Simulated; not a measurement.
# Optical absorption of BaS by r²SCAN, PBE and LDA

BaS in the cubic space group Fm3̄m, with a = 6.388 Å. The same cell was run with r²SCAN, PBE and LDA on 8 × 8 × 8 k-points, for independent particles. The plot shows ε₂.

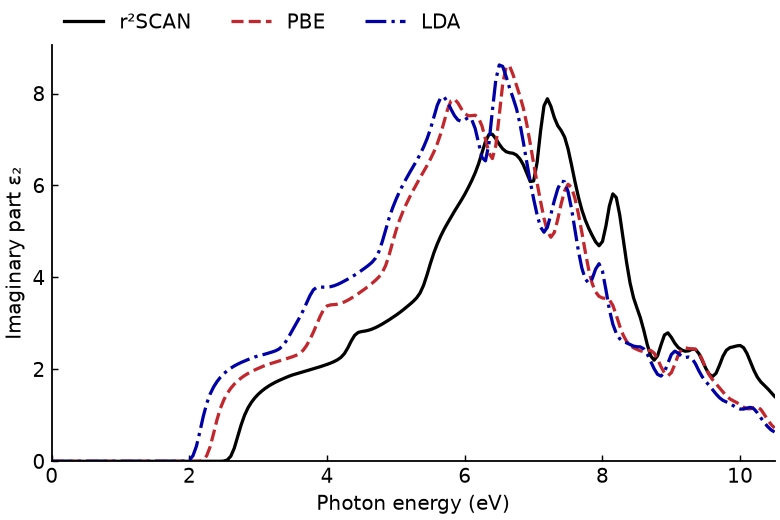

| functional | smallest vertical gap (eV) | ε∞ |
| --- | --- | --- |
| r²SCAN | 2.66 | 4.69 |
| PBE | 2.31 | 5.22 |
| LDA | 2.12 | 5.53 |

r²SCAN opens the widest vertical gap, 2.66 eV, 0.54 eV more than LDA, and has the lowest ε∞. Small bumps can be left over from the k-mesh. The attraction between electron and hole is left out; it would move strength to lower energies. Local fields are left out. All of these functionals as a rule give too small a gap.

Unless a measurement is named, the values are calculated.

Run times and hardware (SCF and optical response, BaS, 2 atoms, k-mesh 6×6×6, dense mesh 8×8×8), all on 4 threads of AMD EPYC 9R14 (Zen 4), shared host:

| level | cutoff | wall time |
| --- | --- | --- |
| PBE | 420 eV | 4.3 s |
| LDA | 420 eV | 4.4 s |
| r2SCAN | 500 eV | 6.9 s |
